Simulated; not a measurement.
# Bands by layer and vacuum level of trilayer T-CdBr2, part 2 of 4

How far below the vacuum do the levels of trilayer T-CdBr2 lie, and where along the normal do they sit? Spin–orbit coupling is left out of the bands unless a step names it.

DFT, LDA, plane-wave PAW, default files, scalar-relativistic (the session's first sound run).

So far, gap on the k-mesh (eV): step 2 (the crystal that the slab is cut from) 2.56.

## 3. Relaxation

System of this step: CdBr2. The cell holds 9 atoms: 6 Br and 3 Cd. Its edges and angles: a = 3.950 Å, b = 3.950 Å, c = 30.558 Å, α = 90.0°, β = 90.0°, γ = 120.0°. It derives from CdBr2. How the cell was made: sheets cut from a layered crystal; 3 sheets. Regions: L1, 1 atom (1 Br); L2, 1 atom (1 Cd); L3, 1 atom (1 Br); mid, 1 atom (1 Cd); rest, 5 atoms (4 Br and 1 Cd). Vacuum lies along c.

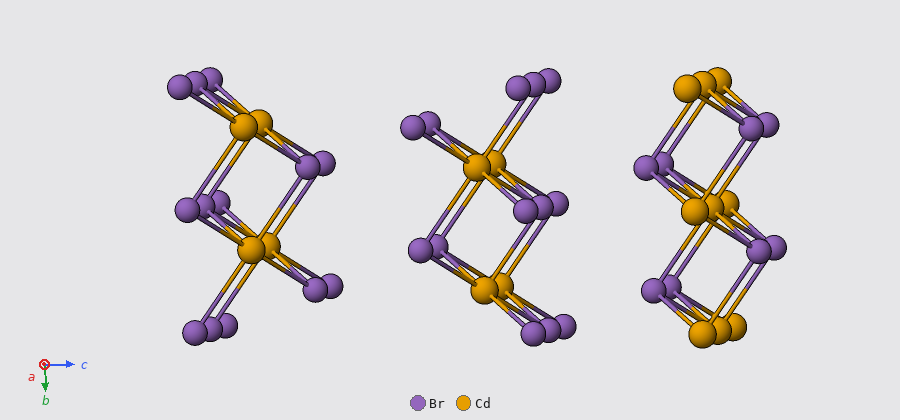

The cell of this step (bromine purple, cadmium orange). Bonds to atoms that aren't drawn are left out. 2×2×1 cells are drawn. Some periodic images of atoms are drawn too.

The cut or typed positions aren't at rest, and spectra shift with geometry, so the relaxation comes first. A dispersion term is on, which sets the spacing of the sheets. Its parameters are those fitted for PBE, a rough choice beside LDA, which binds strongly by itself.

File input.yaml:

```yaml
crystal:
  lattice:
    - [3.95, 0.0, 0.0]
    - [-1.975, 3.420800345, 0.0]
    - [0.0, 0.0, 30.5583333332]
  atoms:
    - { symbol: Br, position: [0.666666667, 0.333333333, 0.754567767] }
    - { symbol: Cd, position: [0.0, 0.0, 0.703654213] }
    - { symbol: Br, position: [0.333333333, 0.666666667, 0.65274066] }
    - { symbol: Br, position: [0.0, 0.0, 0.550913553] }
    - { symbol: Cd, position: [0.333333333, 0.666666667, 0.5] }
    - { symbol: Br, position: [0.666666667, 0.333333333, 0.449086447] }
    - { symbol: Br, position: [0.333333333, 0.666666667, 0.34725934] }
    - { symbol: Cd, position: [0.666666667, 0.333333333, 0.296345787] }
    - { symbol: Br, position: [0.0, 0.0, 0.245432233] }
kpoints:
  mp_grid: { grid: [6, 6, 1] }
scf:
  occupations: { method: fermi_dirac, width: 0.02 }
  n_extra_bands: 9
hamiltonian:
  xc: lda
  pseudopotentials: { kind: paw }
  dispersion: d3bj
output:
  forces: true
  write_potential: true
  volumetric_format: []
relax:
  f_tol: 0.03
  max_steps: 45
```

Command:

```
dft run input.yaml --threads 4 --pin off --max-ram 12288MiB --backend cpu --events-out ev --progress --plain --runs-dir out
```

Numbers of over 12 decimals in the logs are rounded to 6 here.

The program printed:

```text
Warning: the engine holds no damping parameters fitted to this dispersion correction and functional, so the run takes those fitted to pbe (hamiltonian.dispersion, under Limitations)
[...]
Crystal: 9 atoms, lattice volume = 412.909 Å³
Basis set: ecut = 420 eV, 8179 PW (Γ)
Bands: 60, of which v1, the nominal top of the filled ones, is band 51 counted from 1 (50 counted from 0)
Symmetry: 12 space group operations
[...]
k-points: 7 of 36
[...]
SCF iter   1: F=—  HF=-40526.432100 eV  |F-HF|=—  |Δ(HF+E_count)|=         —  Δρ=5.13e-3  dr2=7.81e-2  ethr=1.77e-3  ⟨swp⟩=15.6  Hψ=2333  notcnv=0  defer=1
[...]
SCF iter   6: F=-40526.414068 eV  HF=-40526.414068 eV  |F-HF|=6.93e-7  |Δ(HF+E_count)|=   1.19e-6  Δρ=8.14e-6  dr2=8.73e-7  ethr=3.40e-9  ⟨swp⟩=9.1  Hψ=3536  notcnv=0
SCF 1 converged in 6 iterations: F = -40526.414068 eV  dr2 = 8.73e-7
[...]
relax step   1: F+E_penalty+E_count = -40526.41406764 eV  Δ(F+E_penalty+E_count) = +0.000e0 eV  max|allowed force component| = 2.756e-1 eV/Å  Δτ_max = 0.0000 Å  (6 SCF iters, dr2 threshold 2.25e-5 eV, accepted)
[...]
iter 1 solved again at ethr=4.12e-5 eV; its pass at ethr=3.10e-3 eV (dr2=4.20e-2 eV) is discarded
[...]
SCF iter   5: F=-40526.464111 eV  HF=-40526.464113 eV  |F-HF|=2.23e-6  |Δ(HF+E_count)|=   9.88e-7  Δρ=2.68e-5  dr2=4.66e-6  ethr=4.66e-9  ⟨swp⟩=12.0  Hψ=4268  notcnv=0
SCF 2 converged in 5 iterations: F = -40526.464111 eV  dr2 = 4.66e-6
[...]
relax step   2: F+E_penalty+E_count = -40526.46411057 eV  Δ(F+E_penalty+E_count) = -5.004e-2 eV  max|allowed force component| = 2.271e-1 eV/Å  Δτ_max = 0.1928 Å  (5 SCF iters, dr2 threshold 4.75e-6 eV, accepted)
SCF iter   1: F=—  HF=-40526.535935 eV  |F-HF|=—  |Δ(HF+E_count)|=         —  Δρ=4.17e-3  dr2=5.98e-2  ethr=6.33e-4  ⟨swp⟩=7.9  Hψ=1452  notcnv=0  defer=11
[...]
SCF iter   6: F=-40526.519840 eV  HF=-40526.519840 eV  |F-HF|=1.40e-8  |Δ(HF+E_count)|=   1.06e-6  Δρ=1.17e-5  dr2=4.25e-7  ethr=3.16e-9  ⟨swp⟩=12.0  Hψ=4056  notcnv=0
SCF 3 converged in 6 iterations: F = -40526.519840 eV  dr2 = 4.25e-7
  Residual-converged pass: ⟨swp⟩=1.0  Hψ=448  notcnv=0  max |occ|·‖R‖ = 7.0e-9 eV (tolerance 1.0e-8 eV)  dr2=4.25e-7  dr2_onsite=1.37e-8  max |Δocc| = 0.0e0
relax step   3: F+E_penalty+E_count = -40526.51983957 eV  Δ(F+E_penalty+E_count) = -5.573e-2 eV  max|allowed force component| = 5.575e-2 eV/Å  Δτ_max = 0.1939 Å  (6 SCF iters, dr2 threshold 3.22e-6 eV, accepted)
[...]
relax step   4: F+E_penalty+E_count = -40526.53767642 eV  Δ(F+E_penalty+E_count) = -1.784e-2 eV  max|allowed force component| = 4.992e-2 eV/Å  Δτ_max = 0.1925 Å  (7 SCF iters, accepted)
SCF iter   1: F=—  HF=-40526.538124 eV  |F-HF|=—  |Δ(HF+E_count)|=         —  Δρ=2.88e-4  dr2=3.69e-4  ethr=2.73e-6  ⟨swp⟩=4.3  Hψ=1054  notcnv=0  defer=18
[...]
SCF iter   5: F=-40526.538312 eV  HF=-40526.538312 eV  |F-HF|=4.14e-9  |Δ(HF+E_count)|=   4.15e-9  Δρ=1.61e-6  dr2=1.10e-8  ethr=9.80e-11  ⟨swp⟩=10.0  Hψ=3147  notcnv=0
SCF 5 converged in 5 iterations: F = -40526.538312 eV  dr2 = 1.10e-8
relax step   5: F+E_penalty+E_count = -40526.53831216 eV  Δ(F+E_penalty+E_count) = -6.357e-4 eV  max|allowed force component| = 6.531e-3 eV/Å  Δτ_max = 0.0127 Å  (5 SCF iters, accepted)
NSCF: frozen V_eff on 7 k-points
the band table was solved once a step of the walk had ended and its energy, with any forces and stress, was formed, with the checks that follow a solve (2107 applications of the Hamiltonian). They found nothing against the state; the energy, forces and stress were not computed again (output.eigenvalues in the input reference)
WARN: The output density's exchange-correlation potential varies sharply where the density is thin. Do not read a vacuum level from v_tot or v_xc, or from such a field of the output density. On a cell that repeats whose density bears no net charge and no dipole along the vacuum's axis use v_es (v_loc + v_h of the components); under efield.dipole_correction with no amplitude use v_es + v_field, which holds any externa [...]
SCF converged after 5 iterations
Free energy (F): -40526.538312 eV
[...]
Internal energy: -40526.538312 eV  (E = F + TS)
E sigma→0 (E₀):  -40526.538312 eV
Fermi energy:    1.312276 eV
[...]
--- Forces (eV/Å), atoms counted from 1 ---
  atom   1  Br     0.00000000     0.00000000     0.00368030
  atom   2  Cd    -0.00000000     0.00000000    -0.00653130
  atom   3  Br     0.00000000    -0.00000000     0.00495888
  atom   4  Br    -0.00000000     0.00000000     0.00115385
  atom   5  Cd     0.00000000     0.00000000     0.00000000
  atom   6  Br    -0.00000000    -0.00000000    -0.00115385
  atom   7  Br     0.00000000     0.00000000    -0.00495888
  atom   8  Cd     0.00000000    -0.00000000     0.00653130
  atom   9  Br     0.00000000    -0.00000000    -0.00368030
  max |Σ_I F_I| component: 3.67e-17 eV/Å
--- Band table (eV; the first three rows and the last of 7) ---
  k-point 0: bands = [... 47 lower, -0.2745, -0.2745, -0.2110, -0.2110, 2.6462, 3.2008, 3.8681, 4.7739, ... 5 higher]
  k-point 1: bands = [... 47 lower, -0.4557, -0.2968, -0.1935, -0.1641, 3.5985, 3.8426, 4.1280, 5.5325, ... 5 higher]
  k-point 2: bands = [... 47 lower, -0.5654, -0.3555, -0.1960, -0.1303, 3.5990, 3.8408, 4.0684, 5.4857, ... 5 higher]
  k-point 6: bands = [... 47 lower, -0.7433, -0.6029, -0.5216, -0.5216, 4.3224, 4.3224, 4.3450, 6.8221, ... 5 higher]
--- Relaxed structure (5 steps of the walk, 5 accepted, 0 SCFs on fresh bases) ---
  F+E_penalty+E_count = -40526.53831216 eV   max|allowed force component| = 6.531e-3 eV/Å
  atoms:
    - { symbol: Br, position: [0.666667, 0.333333, 0.737539] }
    - { symbol: Cd, position: [-8.885974557806923e-18, 0, 0.688136] }
    - { symbol: Br, position: [0.333333, 0.666667, 0.638963] }
    - { symbol: Br, position: [-1.0327024669077588e-18, 0, 0.549110] }
    - { symbol: Cd, position: [0.333333, 0.666667, 0.500000] }
    - { symbol: Br, position: [0.666667, 0.333333, 0.450890] }
    - { symbol: Br, position: [0.333333, 0.666667, 0.361037] }
    - { symbol: Cd, position: [0.666667, 0.333333, 0.311864] }
    - { symbol: Br, position: [9.750402716413654e-18, 0, 0.262461] }
```

The job ended after 8.5 s (4 threads of AMD EPYC 9R14 (Zen 4), shared host; peak memory 0.91 GiB).

Relaxation path:

| step | energy less that of the first step (eV) | largest force component (eV/Å) |
| --- | --- | --- |
| 1 | 0.0000 | 0.2756 |
| 2 | -0.0500 | 0.2271 |
| 3 | -0.1058 | 0.0557 |
| 4 | -0.1236 | 0.0499 |
| 5 | -0.1242 | 0.0065 |

Forces are held to the 12 operations that the run works with; a distortion that breaks them can't arise in this run.

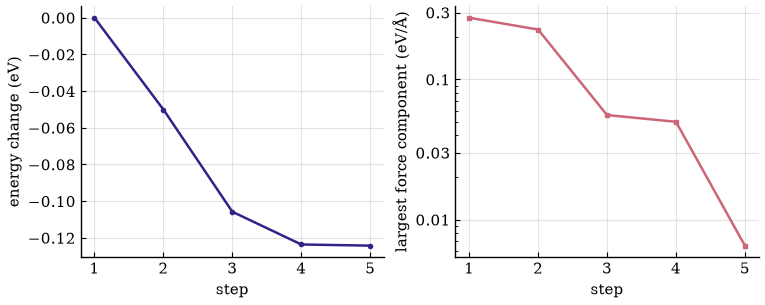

Energy and largest force along the relaxation.

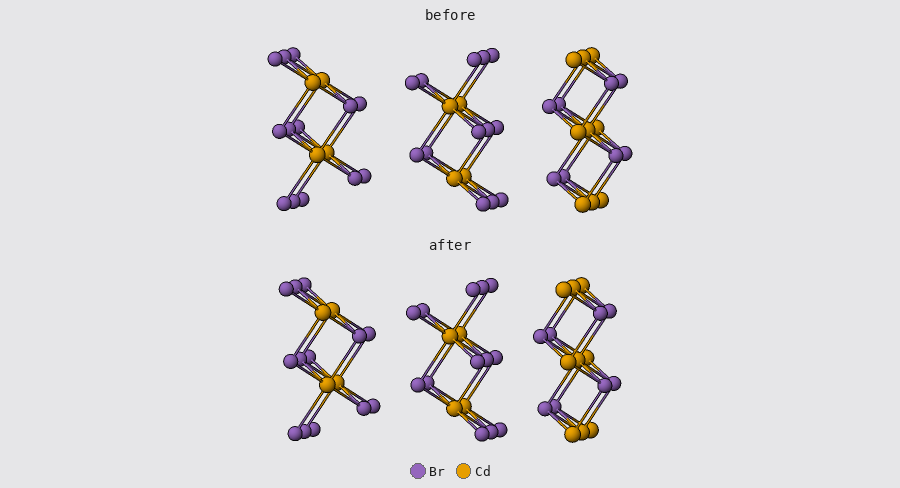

The structure before and after the relaxation, drawn at the same scale. Bonds to atoms that aren't drawn are left out.

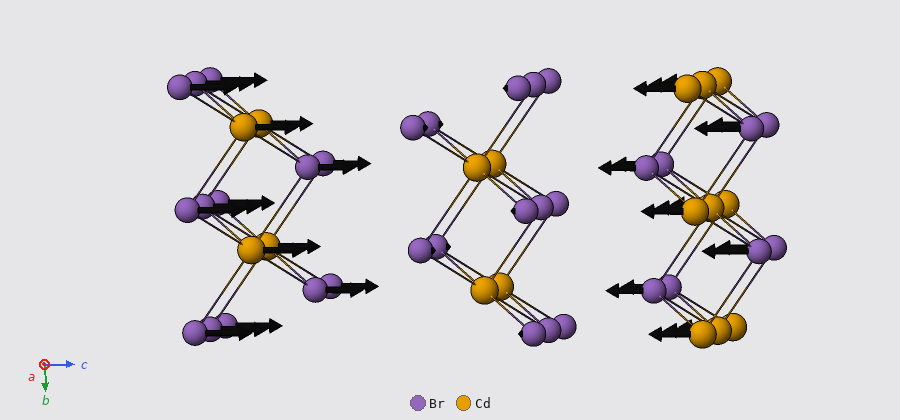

Displacements in the relaxation, exaggerated; the longest in the cell stands for 0.52 Å. Bonds to atoms that aren't drawn are left out. 2×2×1 cells are drawn. Some periodic images of atoms are drawn too.

The atoms that moved most (Å):

| atom | dx | dy | dz | length |
| --- | --- | --- | --- | --- |
| Br1 | 0.000 | 0.000 | -0.520 | 0.520 |
| Br9 | 0.000 | 0.000 | 0.520 | 0.520 |
| Cd2 | 0.000 | 0.000 | -0.474 | 0.474 |
| Cd8 | 0.000 | 0.000 | 0.474 | 0.474 |
| Br3 | 0.000 | 0.000 | -0.421 | 0.421 |
| Br7 | 0.000 | 0.000 | 0.421 | 0.421 |
| Br4 | 0.000 | 0.000 | -0.055 | 0.055 |
| Br6 | 0.000 | 0.000 | 0.055 | 0.055 |

This step gave:

- free energy: -40526.5383 eV
- Fermi energy: 1.312 eV
- gap on the k-mesh: 2.705 eV
- ionisation potential, upper face: 7.147 eV
- upper vacuum level less the lowest empty level (Kohn–Sham affinity): 4.442 eV
- ionisation potential, lower face: 7.147 eV

Moves this large partly reflect the lattice, which isn't this functional's own: the parent crystal stands at -1.4 GPa.

## 4. Bands by layer

The main run: bands along the zone's path, each state's share in the top and middle regions, the DOS and the planar potential.

File input.yaml:

```yaml
crystal:
  lattice:
    - [3.95, 0.0, 0.0]
    - [-1.975, 3.420800345, 0.0]
    - [0.0, 0.0, 30.5583333332]
  atoms:
    - { symbol: Br, position: [0.6666666667, 0.3333333333, 0.7375394779] }
    - { symbol: Cd, position: [0.0, 0.0, 0.6881355777] }
    - { symbol: Br, position: [0.3333333333, 0.6666666667, 0.6389630957] }
    - { symbol: Br, position: [0.0, 0.0, 0.5491100217] }
    - { symbol: Cd, position: [0.3333333333, 0.6666666667, 0.5] }
    - { symbol: Br, position: [0.6666666667, 0.3333333333, 0.4508899783] }
    - { symbol: Br, position: [0.3333333333, 0.6666666667, 0.3610369043] }
    - { symbol: Cd, position: [0.6666666667, 0.3333333333, 0.3118644223] }
    - { symbol: Br, position: [0.0, 0.0, 0.2624605221] }
kpoints:
  mp_grid: { grid: [12, 12, 1] }
scf:
  occupations: { method: fermi_dirac, width: 0.02 }
  n_extra_bands: 14
hamiltonian:
  xc: lda
  pseudopotentials: { kind: paw }
output:
  forces: true
  write_potential: true
  volumetric_format: []
  efg: { contact_densities: true }
  dos:
    projected: true
    de: 0.05
    e_range: [-30, 12]
    method: { smearing: { sigma: 0.12, scheme: gaussian } }
  eigenstates:
    kpoints:
      - [0.33333333, 0.33333333, 0.0]
      - [0.31666667, 0.31666667, 0.0]
      - [0.3, 0.3, 0.0]
      - [0.28333333, 0.28333333, 0.0]
      - [0.26666667, 0.26666667, 0.0]
      - [0.25, 0.25, 0.0]
      # [... 40 more points ...]
      - [0.36666667, 0.26666667, 0.0]
      - [0.35, 0.3, 0.0]
    e_range: [-8.0, 6.0]
    unfold:
      supercell_matrix: [[1, 0, 0], [0, 1, 0], [0, 0, 1]]
      layers:
        axis: 3
        edges: [0.131563, 0.336451, 0.426009, 0.573991, 0.663548, 0.868436]
```

The program printed:

```text
[...]
Crystal: 9 atoms, lattice volume = 412.909 Å³
Basis set: ecut = 420 eV, 8179 PW (Γ)
Bands: 65, of which v1, the nominal top of the filled ones, is band 51 counted from 1 (50 counted from 0)
Symmetry: 12 space group operations
[...]
k-points: 19 of 144
[...]
SCF iter   1: F=—  HF=-40524.075036 eV  |F-HF|=—  |Δ(HF+E_count)|=         —  Δρ=5.16e-3  dr2=7.63e-2  ethr=1.77e-3  ⟨swp⟩=12.9  Hψ=6833  notcnv=0  defer=32
[...]
SCF iter   7: F=-40524.056070 eV  HF=-40524.056070 eV  |F-HF|=4.85e-8  |Δ(HF+E_count)|=   1.77e-8  Δρ=1.96e-6  dr2=6.26e-8  ethr=9.80e-11  ⟨swp⟩=25.2  Hψ=10984  notcnv=0
SCF 1 converged in 7 iterations: F = -40524.056070 eV  dr2 = 6.26e-8
[...]
SCF converged after 7 iterations
Free energy (F): -40524.056070 eV
[...]
Internal energy: -40524.056070 eV  (E = F + TS)
E sigma→0 (E₀):  -40524.056070 eV
Fermi energy:    1.321570 eV
[...]
--- Forces (eV/Å), atoms counted from 1 ---
  atom   1  Br     0.00000000     0.00000000     0.08605097
  atom   2  Cd     0.00000000     0.00000000     0.05007362
  atom   3  Br     0.00000000    -0.00000000     0.02763735
  atom   4  Br     0.00000000     0.00000000    -0.00528376
  atom   5  Cd     0.00000000     0.00000000     0.00000000
  atom   6  Br     0.00000000    -0.00000000     0.00528376
  atom   7  Br     0.00000000     0.00000000    -0.02763735
  atom   8  Cd    -0.00000000    -0.00000000    -0.05007362
  atom   9  Br     0.00000000    -0.00000000    -0.08605097
  max |Σ_I F_I| component: 1.39e-17 eV/Å
[...]
atom   1  Br V_zz =    -7.038671   η = 0.0000   by run symmetry: allowed
            electrostatic potential = -4902.794540 V   contact ρ = 291868.661682 e/Å³
  atom   2  Cd V_zz =    +1.399217   η = 0.0000   by run symmetry: allowed
            electrostatic potential = -7697.872094 V   contact ρ = 1031696.766227 e/Å³
  atom   3  Br V_zz =    -6.867988   η = 0.0000   by run symmetry: allowed
            electrostatic potential = -4902.756529 V   contact ρ = 291869.708024 e/Å³
  atom   4  Br V_zz =    -7.018170   η = 0.0000   by run symmetry: allowed
            electrostatic potential = -4902.757310 V   contact ρ = 291869.728927 e/Å³
  atom   5  Cd V_zz =    +1.583524   η = 0.0000   by run symmetry: allowed
            electrostatic potential = -7697.858546 V   contact ρ = 1031697.333420 e/Å³
  atom   6  Br V_zz =    -7.018170   η = 0.0000   by run symmetry: allowed
            electrostatic potential = -4902.757310 V   contact ρ = 291869.728927 e/Å³
  atom   7  Br V_zz =    -6.867988   η = 0.0000   by run symmetry: allowed
            electrostatic potential = -4902.756529 V   contact ρ = 291869.708024 e/Å³
  atom   8  Cd V_zz =    +1.399217   η = 0.0000   by run symmetry: allowed
            electrostatic potential = -7697.872094 V   contact ρ = 1031696.766227 e/Å³
  atom   9  Br V_zz =    -7.038671   η = 0.0000   by run symmetry: allowed
            electrostatic potential = -4902.794540 V   contact ρ = 291868.661682 e/Å³
--- Band table (eV; the first three rows and the last of 19) ---
  k-point 0: bands = [... 47 lower, -0.2750, -0.2750, -0.2117, -0.2117, 2.6458, 3.2006, 3.8676, 4.7735, ... 10 higher]
  k-point 1: bands = [... 47 lower, -0.3835, -0.2798, -0.2514, -0.2046, 2.9646, 3.4178, 3.9798, 5.0529, ... 10 higher]
  k-point 2: bands = [... 47 lower, -0.4563, -0.2973, -0.1943, -0.1648, 3.5980, 3.8423, 4.1275, 5.5320, ... 10 higher]
  k-point 18: bands = [... 47 lower, -0.7438, -0.6034, -0.5222, -0.5222, 4.3221, 4.3221, 4.3443, 6.8216, ... 10 higher]
```

The job ended after 17 s (4 threads; peak memory 1.3 GiB).

This step gave:

| Quantity | Value |
| --- | --- |
| free energy | -40524.0561 eV |
| Fermi energy | 1.322 eV |
| share of occupied states in no projected shell | 0.0083 of the occupied states in the window |
| ionisation potential, upper face | 7.148 eV |
| upper vacuum level less the lowest empty level (Kohn–Sham affinity) | 4.443 eV |
| ionisation potential, lower face | 7.148 eV |

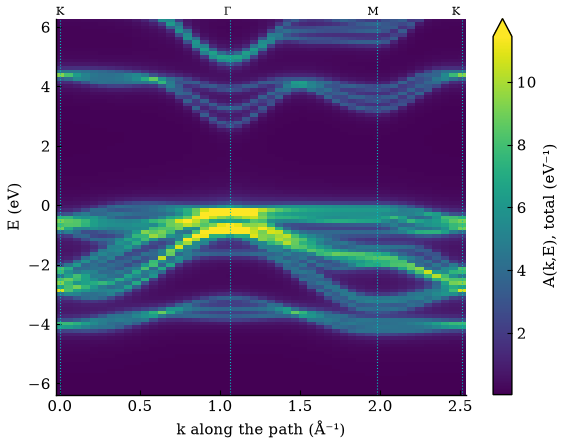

A(k,E), total over k along the path and E. Zero: valence-band maximum.

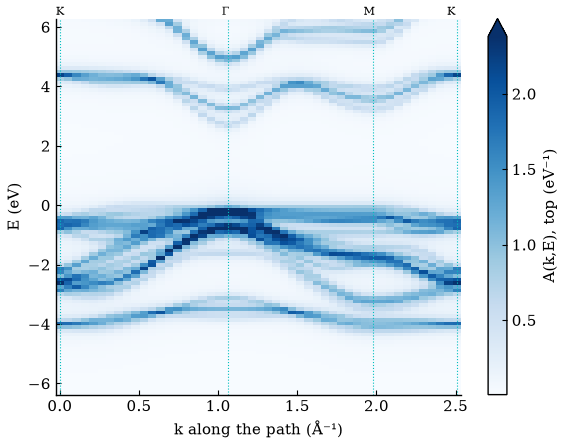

A(k,E), top over k along the path and E. Zero: valence-band maximum.

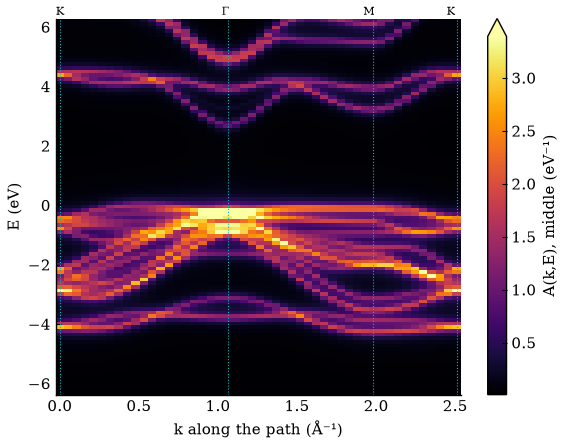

A(k,E), middle over k along the path and E. Zero: valence-band maximum.

Peaks of A(k,E) at the labelled points: for each region the eleven nearest the zero at most, each over 6 % of that point's highest, and the highest may be left out; weight and spread sum the levels within three half widths or 0.3 eV, so near peaks share levels. Peaks of the spectral function, the first 40 of 85 rows:

| point | weight on | E (eV) | A (1/eV) | weight near the peak | rms spread of levels (eV) |
| --- | --- | --- | --- | --- | --- |
| K | total | -4.02 | 8.683 | 3 | 0.036 |
| K | total | -2.88 | 10.7 | 4 | 0.125 |
| K | total | -2.58 | 11.21 | 6 | 0.148 |
| K | total | -2.2 | 10.43 | 3 | 0.006 |
| K | total | -0.78 | 9.027 | 4 | 0.104 |
| K | total | -0.5 | 9.722 | 6 | 0.143 |
| K | total | 4.38 | 9.425 | 3 | 0.01 |
| K | top | -4 | 1.933 | 0.605 | 0.009 |
| K | top | -2.86 | 1.665 | 1.24 | 0.138 |
| K | top | -2.58 | 2.895 | 1.24 | 0.138 |
| K | top | -2.2 | 2.165 | 0.614 | 0.006 |
| K | top | -0.76 | 1.907 | 1.225 | 0.136 |
| K | top | -0.52 | 1.894 | 1.225 | 0.136 |
| K | top | 4.38 | 2.196 | 0.688 | 0.002 |
| K | middle | -4.08 | 3.057 | 0.961 | 0.015 |
| K | middle | -2.88 | 4.426 | 1.366 | 0.044 |
| K | middle | -2.58 | 1.772 | 1.683 | 0.122 |
| K | middle | -2.2 | 3.421 | 1.024 | 0.006 |
| K | middle | -0.8 | 2.61 | 0.837 | 0.08 |
| K | middle | -0.46 | 2.983 | 0.932 | 0.042 |
| K | middle | 4.4 | 2.918 | 0.916 | 0.004 |
| Γ | total | -3.78 | 3.633 | 2 | 0.149 |
| Γ | total | -3.48 | 3.81 | 1 | 0 |
| Γ | total | -3.14 | 3.583 | 1 | 0 |
| Γ | total | -1.62 | 3.669 | 1 | 0 |
| Γ | total | -0.88 | 12.99 | 7 | 0.108 |
| Γ | total | -0.78 | 13.33 | 7 | 0.108 |
| Γ | total | -0.22 | 15.98 | 7 | 0.074 |
| Γ | total | 2.7 | 3.368 | 1 | 0 |
| Γ | total | 3.26 | 3.427 | 1 | 0 |
| Γ | total | 3.92 | 3.392 | 1 | 0 |
| Γ | total | 4.94 | 6.737 | 3 | 0.076 |
| Γ | top | -3.78 | 0.526 | 0.44 | 0.134 |
| Γ | top | -3.48 | 1.112 | 0.315 | 0 |
| Γ | top | -3.14 | 0.839 | 0.232 | 0 |
| Γ | top | -1.62 | 0.694 | 0.19 | 0 |
| Γ | top | -0.76 | 2.493 | 1.242 | 0.113 |
| Γ | top | -0.22 | 3.469 | 1.438 | 0.069 |
| Γ | top | 2.7 | 0.666 | 0.194 | 0 |
| Γ | top | 3.26 | 1.094 | 0.329 | 0 |

[end of part 2 of 4]

[Logs are printed without paths, hosts, clocks, repeated set-up lines and the standing remarks that a program may print on its own settings, such as how far it seeks lower states.]

[Hosts, paths, dates, database ids (printed as entryN), source tags and the programs' standing remarks are cut or masked in the printed files.]

[Maps of the electrostatic potential energy from the program leave out the sawtooth potential of an applied field or a dipole correction, so their vacuum need not be flat; work functions include it.]
